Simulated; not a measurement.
# ZrIr (Pm-3m): phonons and vibrational spectra, part 2 of 2

Aim: the vibrations of ZrIr (Pm-3m), their spectra, and whether the structure is stable.

DFT PBEsol, scalar-relativistic, plane waves, PAW; PAW set soft_1.

So far. Step 3 (Tight relaxation): The forces vanish by symmetry and the pressure is 0.008 GPa, within the tolerances set. The cell now holds 17.43 Å³/atom. The relaxed cell has a = 3.267 Å (conventional setting).

**4. Zone-centre response**

The zone centre comes first: it holds the modes that light can see, as far as symmetry allows. No field response is asked, since the mesh shows no gap.

The input, input.yaml:

```yaml
crystal:
  lattice:
    - [3.2669493626, 0.0, 0.0]
    - [0.0, 3.2669493626, 0.0]
    - [0.0, 0.0, 3.2669493626]
  atoms:
    - { symbol: Zr, position: [0.5, 0.5, 0.5] }
    - { symbol: Ir, position: [0.0, 0.0, 0.0] }
kpoints:
  mp_grid: { grid: [12, 12, 12] }
hamiltonian:
  xc: pbesol
  pseudopotentials: { kind: paw, paw: { folder: soft_1 }, xc_functional: pbe }
scf:
  occupations: { method: methfessel_paxton, width: 0.2 }
output:
  eigenvalues: true
phonons:
  method: dfpt
```

Launch:

```bash
> dft run input.yaml --threads 4 --pin off --max-ram 10240MiB --backend cpu --events-out ev --progress --plain --runs-dir out
```

Numbers of over 12 decimals in the logs are rounded to 6 here.

The log of the run:

```text
[...]
Crystal: 2 atoms, lattice volume = 34.868 Å³
Basis set: ecut = 420 eV, 691 PW (Γ), exchange–correlation on 48×48×48 points (8 copies of the dense FFT grid, shifted against one another)
Bands: 19, of which v1, the nominal top of the filled ones, is band 15 counted from 1 (14 counted from 0)
Symmetry: 48 space group operations
k-points: 196 of 1728 (irreducible under 8 space group operations, time reversal used)
[...]
SCF iter   1: F=—  HF=-15931.801090 eV  |F-HF|=—  |Δ(HF+E_count)|=         —  Δρ=1.30e-1  dr2=9.92e0  ethr=3.10e-3  ⟨swp⟩=4.2  Hψ=14605  notcnv=0
[...]
SCF iter  10: F=-15930.626617 eV  HF=-15930.626617 eV  |F-HF|=3.64e-12  |Δ(HF+E_count)|=  7.28e-12  S|Δr|=    0.00e0  Δρ=7.70e-9  dr2=2.86e-14  ethr=1.00e-12  ⟨swp⟩=5.0  Hψ=13624  notcnv=0
SCF 1 converged in 10 iterations: F = -15930.626617 eV  dr2 = 2.86e-14
[...]
DFPT response loops at Γ: preconditioner auto → Kerker (q_TF=auto, 2.646 Å⁻¹) (partly filled bands, converged f_vac=0.000); β = 1.00, the filter's whole step (`scf.mixing.beta` (0.50) is not read by the response loops under this deck's `scf.mixing.preconditioner`; to damp them name `kerker` or `kerker_dos`, under which they read `scf.mixing.beta`, and type it under 1.00, their step now; both keys bind the ground state too); Broyden in place of MSR1
SCF converged after 10 iterations
[...]
Free energy (F): -15930.626617 eV
[...]
Internal energy: -15930.624842 eV  (E = F + TS)
E sigma→0 (E₀):  -15930.626173 eV
Entropy (-TS):   -0.001775 eV (-0.888 meV/atom)
Fermi energy:    19.971467 eV
[...]
--- Band table (eV; the first three rows and the last of 196) ---
  k-point 0: bands = [... 11 lower, 17.4528, 17.4528, 17.4528, 21.3297, 21.3297, 24.4620, 24.4620, 24.4620]
  k-point 1: bands = [... 11 lower, 17.4361, 17.4361, 17.4925, 21.1572, 21.3889, 23.8913, 23.8913, 24.3620]
  k-point 2: bands = [... 11 lower, 17.3960, 17.3960, 17.6057, 20.6860, 21.5155, 22.8779, 22.8779, 24.0887]
  k-point 195: bands = [... 11 lower, 17.3712, 17.3712, 17.3712, 19.3325, 19.3325, 22.8807, 24.7595, 24.7595]
--- Phonons (Γ-DFPT): 2 representative perturbations + reference, on 196 of 1728 k-points (Σ response iterations 6) ---
  k mesh reduced under 8 symmetry operations, with k and −k counted as one. Each operation leaves every solved perturbation unchanged. A smaller set is not used because it would not reduce the number of displacements times k-points to solve
  ASR residual: 4.569e-5 → 0.000e0 eV/Å²; symmetrization residual: 2.508e-5 eV/Å²
  ASR residual per site (eV/Å²): 4.57e-5 5.19e-6
  Γ frequencies (cm⁻¹): 0.00 0.00 0.00 159.26 159.26 159.26
  non-analytic LO–TO correction: not included (Born effective charges unavailable; polar crystals: no LO–TO splitting at Γ)
```

Wall time 8.6 s (4 threads of Arm Neoverse V2, shared host); peak memory 0.66 GiB.

This step gave:

- sum-rule residual before enforcement: 4.57e-5 eV/Å²
- point group: m-3m
- highest optical mode at the zone centre (no LO-TO term): 159.3 cm⁻¹
- lowest optical zone-centre mode: 159.3 cm⁻¹

Patterns of degenerate modes are one choice out of their space. Modes at Γ, with each element's share of the kinetic energy:

| mode | frequency (cm⁻¹) | symmetry | Zr % | Ir % |
| --- | --- | --- | --- | --- |
| 1 | 0.0 | acoustic | 32 | 68 |
| 2 | 0.0 | acoustic | 32 | 68 |
| 3 | 0.0 | acoustic | 32 | 68 |
| 4 | 159.3 | T1u | 68 | 32 |
| 5 | 159.3 | T1u | 68 | 32 |
| 6 | 159.3 | T1u | 68 | 32 |

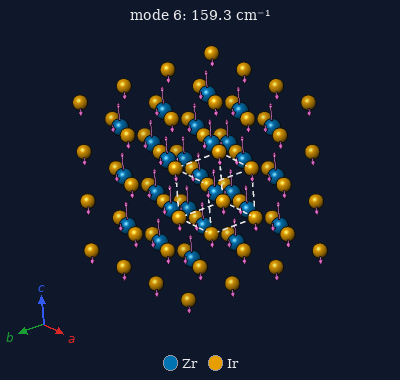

Displacement patterns of mode 6 at Γ; arrows are exaggerated. 3×3×3 cells are drawn. Some periodic images of atoms are drawn too.

Before it was imposed, the acoustic sum rule was missed by 4.6e-5 eV/Å². Small misses are needed for a sound result but don't prove that mesh and cutoff are converged. The lowest optical mode is real, 159 cm⁻¹.

**5. The dispersion**

Stability and thermal properties need the whole zone. Linear response on a 4×4×4 q mesh gives force constants as far as a supercell of that size would.

input.yaml, as its differences from that of step 4:

```diff
@@ -19 +19,8 @@
   method: dfpt
+  qmesh: [4, 4, 4]
+  temperatures: { t_max: 1000, t_step: 50 }
+  qpath:
+    path:
+      - [[0.0, 0.0, 0.0], [0.0, 0.5, 0.0], [0.5, 0.5, 0.0], [0.0, 0.0, 0.0], [0.5, 0.5, 0.5], [0.0, 0.5, 0.0]]
+      - [[0.5, 0.5, 0.5], [0.5, 0.5, 0.0]]
+    npoints: 10
```

The log of the run:

```text
[...]
Crystal: 2 atoms, lattice volume = 34.868 Å³
Basis set: ecut = 420 eV, 691 PW (Γ), exchange–correlation on 48×48×48 points (8 copies of the dense FFT grid, shifted against one another)
Bands: 19, of which v1, the nominal top of the filled ones, is band 15 counted from 1 (14 counted from 0)
Symmetry: 48 space group operations
k-points: 84 of 1728
[...]
SCF iter   1: F=—  HF=-15931.801079 eV  |F-HF|=—  |Δ(HF+E_count)|=         —  Δρ=1.30e-1  dr2=9.92e0  ethr=3.10e-3  ⟨swp⟩=4.2  Hψ=6246  notcnv=0
[...]
SCF iter  10: F=-15930.626617 eV  HF=-15930.626617 eV  |F-HF|=5.46e-12  |Δ(HF+E_count)|=  5.46e-12  S|Δr|=    0.00e0  Δρ=8.09e-9  dr2=3.13e-14  ethr=1.00e-12  ⟨swp⟩=5.1  Hψ=5869  notcnv=0
SCF 1 converged in 10 iterations: F = -15930.626617 eV  dr2 = 3.13e-14
[...]
phonons: the bands overlap, so this run is a metal and interpolates without the dipole-dipole term. If the crystal is really an insulator or semiconductor, its LO-TO splitting is missing
NSCF: frozen V_eff on 84 k-points
[...]
DFPT response loops at q = (0, 0, 0) (fractional): preconditioner auto → Kerker (q_TF=auto, 2.646 Å⁻¹) (partly filled bands, converged f_vac=0.000); β = 1.00, the filter's whole step (`scf.mixing.beta` (0.50) is not read by the response loops under this deck's `scf.mixing.preconditioner`; to damp them name `kerker` or `kerker_dos`, under which they read `scf.mixing.beta`, and type it under 1.00, their step now; both keys bind the ground state too); Broyden in place of MSR1
[...]
SCF converged after 10 iterations
[...]
Free energy (F): -15930.626617 eV
[...]
Internal energy: -15930.624842 eV  (E = F + TS)
E sigma→0 (E₀):  -15930.626173 eV
Entropy (-TS):   -0.001775 eV (-0.888 meV/atom)
Fermi energy:    19.971467 eV
[...]
--- Band table (eV; the first three rows and the last of 84) ---
  k-point 0: bands = [... 11 lower, 17.4528, 17.4528, 17.4528, 21.3297, 21.3297, 24.4620, 24.4620, 24.4620]
  k-point 1: bands = [... 11 lower, 17.4361, 17.4361, 17.4925, 21.1572, 21.3889, 23.8913, 23.8913, 24.3620]
  k-point 2: bands = [... 11 lower, 17.3960, 17.3960, 17.6057, 20.6860, 21.5155, 22.8779, 22.8779, 24.0887]
  k-point 83: bands = [... 11 lower, 17.3712, 17.3712, 17.3712, 19.3325, 19.3325, 22.8807, 24.7595, 24.7595]
--- Phonons (Γ-DFPT): 2 representative perturbations + reference (Σ response iterations 6) ---
  ASR residual: 3.924e-5 → 0.000e0 eV/Å²; symmetrization residual: 2.809e-5 eV/Å²
  ASR residual per site (eV/Å²): 3.92e-5 7.52e-6
  Γ frequencies (cm⁻¹): 0.00 0.00 0.00 159.26 159.26 159.26
--- Phonons (arbitrary-q DFPT): 10 irreducible q on the 4×4×4 mesh ---
  q = [0.0000, 0.0000, 0.0000] (star 1, of the zone-centre solve; hermiticity 9.74e-6, symmetrization 7.65e-13): -0.00 0.00 0.00 159.26 159.26 159.26
  q = [0.0000, 0.0000, 0.2500] (star 6, 4 solved perturbations in 1848 linear systems a pass and spin channel, the states on 588 of 1728 k-point pairs; hermiticity 4.85e-6, symmetrization 1.36e-13): 48.53 48.53 72.56 147.08 147.08 168.39
[...]
q = [0.0000, 0.2500, -0.5000] (star 12, 6 solved perturbations on 588 of 1728 k-point pairs; hermiticity 1.62e-6, symmetrization 1.57e-14): -41.97 42.63 48.47 132.38 165.31 217.60
[...]
sum rule: each row above includes the acoustic sum rule's correction from the zone centre's row sums; it moved no ω² by more than (0.34 cm⁻¹)²
  mesh force constants: q→R imaginary residual 2.47e-18; ASR residual 3.924e-5 → 0.000e0 eV/Å²; symmetrization residual 5.329e-15 eV/Å²
  interpolated dispersion: 62 rows × 6 modes
  density of states and harmonic sums: on the 20×20×20 q-mesh, interpolated from the force constants of a 4×4×4 supercell (no non-analytic term)
  largest difference from the sums on the solved wave vectors: F 8.33e-2 eV, S 9.69e-5 and C_V 1.76e-5 eV/K
  zero-point energy: 0.036462 eV/cell   skipped modes (ω ≤ 0): 300, of them read as no rigid motion or as one in doubt: 297 (1.060e0 modes/cell left out, lowest -65.91 cm⁻¹)   left out of the sums: 1.77e-1 of the cell's modes: C_V's classical limit lies that fraction below 3 k_B per atom; for a crystal, a wire or a layer, F and S can be off by more, and a phonons.interpolated_qmesh denser along its periods is the remedy for the sampling
```

Elapsed: 4.1 min, on 4 threads; peak memory 1.7 GiB; 16 min of CPU time.

This step gave:

```yaml
sum_rule_residual_before_enforcement: 3.92e-5 eV/Å²
lowest_frequency_on_the_path: -65.86 cm⁻¹
highest_frequency_on_the_path_or_at_a_solved_wavevector: 229.4 cm⁻¹
lowest_mode_on_the_q_mesh_acoustic_modes_at_gamma_apart: -65.86 cm⁻¹
```

Frequencies (cm⁻¹) solved at each irreducible wavevector; negative means imaginary. Frequencies by wavevector, by row:

| q in reciprocal lattice units | star | mode 1 | mode 2 | mode 3 | mode 4 | mode 5 | mode 6 |
| --- | --- | --- | --- | --- | --- | --- | --- |
| 0 0 0 | 1 | 0 | 0 | 0 | 159.3 | 159.3 | 159.3 |
| 0 0 0.25 | 6 | 48.5 | 48.5 | 72.6 | 147.1 | 147.1 | 168.4 |
| 0 0 -0.5 | 3 | 61.1 | 61.1 | 93 | 122.7 | 122.7 | 229.4 |
| 0 0.25 0.25 | 12 | -22.1 | 49.6 | 55.8 | 137.2 | 165.7 | 175.1 |
| 0 0.25 -0.5 | 12 | -42 | 42.6 | 48.5 | 132.4 | 165.3 | 217.6 |
| 0 -0.5 -0.5 | 3 | -37.3 | -37.3 | -31 | 139.8 | 205.3 | 205.3 |
| 0.25 0.25 0.25 | 8 | -65.9 | -35 | -35 | 161.7 | 167.2 | 167.2 |
| 0.25 0.25 -0.5 | 12 | -50.4 | 26.1 | 50.9 | 158.3 | 162.3 | 209 |
| 0.25 -0.5 -0.5 | 6 | -44.6 | 42.3 | 42.3 | 164.7 | 202.2 | 202.2 |
| -0.5 -0.5 -0.5 | 1 | 45.9 | 45.9 | 45.9 | 202.5 | 202.5 | 202.5 |

Interpolated from a 4×4×4 q mesh. Phonon branches along the path, in cm⁻¹:

| point | branch 1 | branch 2 | branch 3 | branch 4 | branch 5 | branch 6 |
| --- | --- | --- | --- | --- | --- | --- |
| Γ | 0 | 0 | 0 | 159 | 159 | 159 |
| X | 61 | 61 | 93 | 123 | 123 | 229 |
| M | -37 | -37 | -31 | 140 | 205 | 205 |
| Γ | 0 | 0 | 0 | 159 | 159 | 159 |
| R | 46 | 46 | 46 | 202 | 202 | 202 |
| X | 61 | 61 | 93 | 123 | 123 | 229 |
| jump to R | 46 | 46 | 46 | 202 | 202 | 202 |
| M | -37 | -37 | -31 | 140 | 205 | 205 |

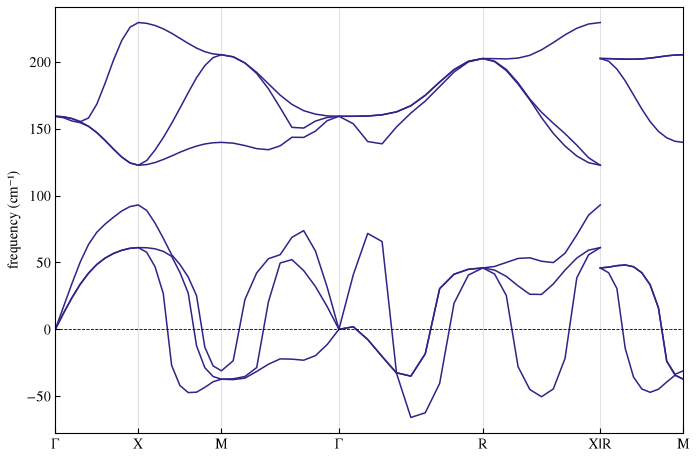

Phonon branches along the path.

The phonon density of states has structure finer than the step of the table below, so its rows give means over 20 cm⁻¹, whole bins alone (the curve runs from -67.5 to 228 cm⁻¹). Peaks (cm⁻¹: height): -42.5: 0.0325, 47.5: 0.0486, 142.5: 0.0561, 202.5: 0.0500.

Tetrahedra on a 20×20×20 mesh, mean over bins of 5 cm-1. Interpolated from a 4×4×4 q mesh. Phonon density of states against wavenumber; means over each step:

| wavenumber (cm⁻¹) | phonon density of states (1/cm⁻¹/cell) |
| --- | --- |
| -40 | 0.0234 |
| -20 | 0.0172 |
| 0 | 0.0125 |
| 20 | 0.0235 |
| 40 | 0.0406 |
| 60 | 0.0208 |
| 80 | 0.00589 |
| 100 | 1.1e-4 |
| 120 | 0.00367 |
| 140 | 0.0423 |
| 160 | 0.0339 |
| 180 | 0.0265 |
| 200 | 0.0343 |

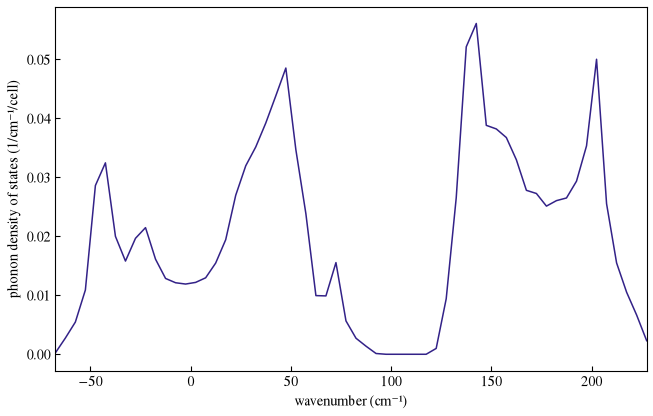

Phonon density of states against wavenumber.

The partial phonon density of states has structure finer than the step of the table below, so its rows give means over 20 cm⁻¹, whole bins alone (the curve runs from -75.2 to 245 cm⁻¹). Peaks (cm⁻¹: height): Ir -44.9: 0.0308, -18.8: 0.0231, 39.6: 0.0433, 73.9: 0.0140, 160.4: 0.00645; Zr 140.3: 0.0516, 160.4: 0.0371, 172.5: 0.0303, 184.6: 0.0327, 200.7: 0.0455.

Phonopy on the run's constants, 17x17x17 mesh, Gaussian sigma 2.3 cm-1. Interpolated from a 4×4×4 q mesh. Partial phonon density of states against wavenumber; means over each step; values in 1/cm⁻¹/cell:

| wavenumber (cm⁻¹) | Ir | Zr |
| --- | --- | --- |
| -60 | 0.00555 | 4.1e-4 |
| -40 | 0.0233 | 0.00132 |
| -20 | 0.0180 | 0.00233 |
| 0 | 0.00505 | 6.2e-4 |
| 20 | 0.0217 | 0.00214 |
| 40 | 0.0376 | 0.00393 |
| 60 | 0.0193 | 0.00196 |
| 80 | 0.00632 | 3.7e-4 |
| 100 | 1.1e-4 | 3.0e-6 |
| 120 | 1.4e-4 | 0.00328 |
| 140 | 0.00412 | 0.0389 |
| 160 | 0.00492 | 0.0283 |
| 180 | 0.00207 | 0.0248 |
| 200 | 0.00157 | 0.0323 |
| 220 | 2.8e-4 | 0.00922 |

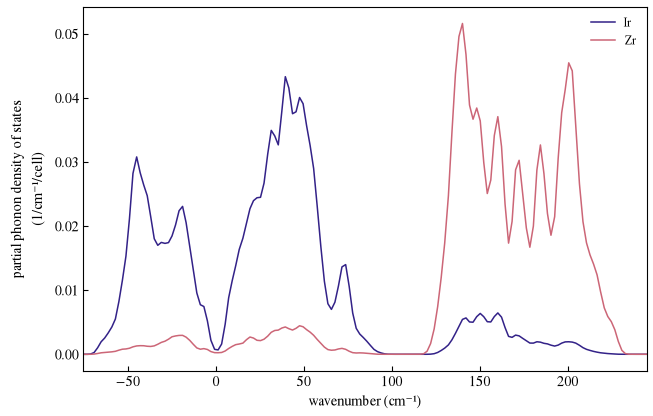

Partial phonon density of states against wavenumber.

Second derivatives of the energy by pair, one row for each kind of neighbour of each atom listed. Each entry sums the pair over the periodic images of the supercell that the q mesh stands for, and in a polar crystal it holds the long-range dipole part too. Force constants by pair, by row:

| atom | neighbour | distance (Å) | third of the trace (eV/Å²) | along the pair's line (eV/Å²) |
| --- | --- | --- | --- | --- |
| Zr1 | itself | 0 | 9.149 | – |
| Zr1 | Ir | 2.829 | -0.5615 | -2.161 |
| Zr1 | Zr | 3.267 | -0.6245 | -2.149 |
| Zr1 | Zr | 4.62 | -0.0278 | -0.1014 |
| Zr1 | Ir | 5.418 | -0.0489 | -0.2342 |
| Zr1 | Zr | 5.659 | -0.0529 | -0.117 |
| Zr1 | Zr | 6.534 | 0.3116 | 0.8173 |
| Zr1 | Ir | 7.12 | -0.0087 | -0.056 |
| Zr1 | Zr | 7.305 | 0.0066 | 0.047 |
| Ir2 | itself | 0 | 2.169 | – |
| Ir2 | Zr | 2.829 | -0.5615 | -2.161 |
| Ir2 | Ir | 3.267 | 0.4868 | 0.0132 |
| Ir2 | Ir | 4.62 | 0.1037 | 0.227 |
| Ir2 | Zr | 5.418 | -0.0489 | -0.2342 |
| Ir2 | Ir | 5.659 | -0.0711 | -0.0922 |
| Ir2 | Ir | 6.534 | 0.2694 | 1.089 |
| Ir2 | Zr | 7.12 | -0.0087 | -0.056 |
| Ir2 | Ir | 7.305 | -0.0118 | -0.0253 |

Symmetry leaves 10 wavevectors to solve. The lowest mode among them, the acoustic zeros apart, lies at q = (0.25, 0.25, 0.25) and is imaginary, 65.9i cm⁻¹, so the energy falls along it.

**6. Another isotope**

An isotope changes the mass and not the force constants, so no new electronic calculation is needed; the shifts show which modes move this element.

The same force constants with the mass of Zr changed from 91.222 to 95.908 u (phonopy, no LO-TO term). Both lists are sorted by frequency; levels can cross, so a row need not hold one and the same mode. Modes under 3 cm⁻¹ are left out. Isotope shifts, by row:

| q | rank | natural mass (cm⁻¹) | changed mass (cm⁻¹) |
| --- | --- | --- | --- |
| 0 0 0 | 4 | 159.3 | 156.6 |
| 0 0 0 | 5 | 159.3 | 156.6 |
| 0 0 0 | 6 | 159.3 | 156.6 |
| 0 0 0.25 | 1 | 48.53 | 48.2 |
| 0 0 0.25 | 2 | 48.53 | 48.2 |
| 0 0 0.25 | 3 | 72.56 | 72.48 |
| 0 0 0.25 | 4 | 147.1 | 144.4 |
| 0 0 0.25 | 5 | 147.1 | 144.4 |
| 0 0 0.25 | 6 | 168.4 | 164.4 |
| 0 0 -0.5 | 1 | 61.14 | 61.14 |
| 0 0 -0.5 | 2 | 61.14 | 61.14 |
| 0 0 -0.5 | 3 | 93.02 | 93.02 |
| 0 0 -0.5 | 4 | 122.7 | 119.7 |
| 0 0 -0.5 | 5 | 122.7 | 119.7 |
| 0 0 -0.5 | 6 | 229.4 | 223.7 |
| 0 0.25 0.25 | 1 | -22.09 | -21.99 |
| 0 0.25 0.25 | 2 | 49.6 | 49.55 |
| 0 0.25 0.25 | 3 | 55.77 | 55.58 |
| 0 0.25 0.25 | 4 | 137.2 | 134.3 |
| 0 0.25 0.25 | 5 | 165.7 | 161.8 |
| 0 0.25 0.25 | 6 | 175.1 | 171.5 |

A mode of this element alone would shift by -2.47 %. The highest zone-centre frequency without the field goes from 159.3 to 156.6 cm⁻¹ (-1.7 %). The product of the frequency ratios over all optical modes at Γ is 0.951; the product rule, (m/m′)^(3k/2) (M′/M)^(3/2) with k = 1 such atoms and M the mass of the cell, gives 0.951.

**7. Results**

- space group after relaxation (within 0.01 Å): Pm-3m
- volume per atom: 17.4 Å³
- electronic character: no gap on this mesh
- highest optical mode at the zone centre (no LO-TO term): 159 cm⁻¹
- lowest optical zone-centre mode: 159 cm⁻¹
- lowest mode on the q mesh (acoustic modes at Γ apart): -65.9 cm⁻¹
- highest frequency on the path or at a solved wavevector: 229 cm⁻¹
- imaginary modes on the 4×4×4 q mesh: yes

**Reading.** Modes are clearly imaginary (beyond 10i cm⁻¹) at 6 of the 10 irreducible wavevectors, most at q = (0.25, 0.25, 0.25) (65.9i cm⁻¹), so this structure is not a minimum of the energy. The optical modes at Γ form one degenerate level at 159 cm⁻¹. The highest mode in this list at Γ, 159.3 cm⁻¹, has its largest share on Zr (68 % of the kinetic energy). With no gap, or one that is small against the smearing, the frequencies hang on the k mesh and the smearing, most of all near Kohn anomalies. The phonon runs are without spin polarisation, although the cell has an odd electron count. Spin-orbit coupling is left out, which can matter for the heavy elements here. The PAW files were made for PBE and serve the other functionals too. These are harmonic frequencies at zero temperature: anharmonic shifts, linewidths and thermal expansion are left out.

[Logs are printed without paths, hosts, clocks, repeated set-up lines and the standing remarks that a program may print on its own settings, such as how far it seeks lower states.]

[Hosts, paths, dates, database ids (printed as entryN), source tags and the programs' standing remarks are cut or masked in the printed files.]
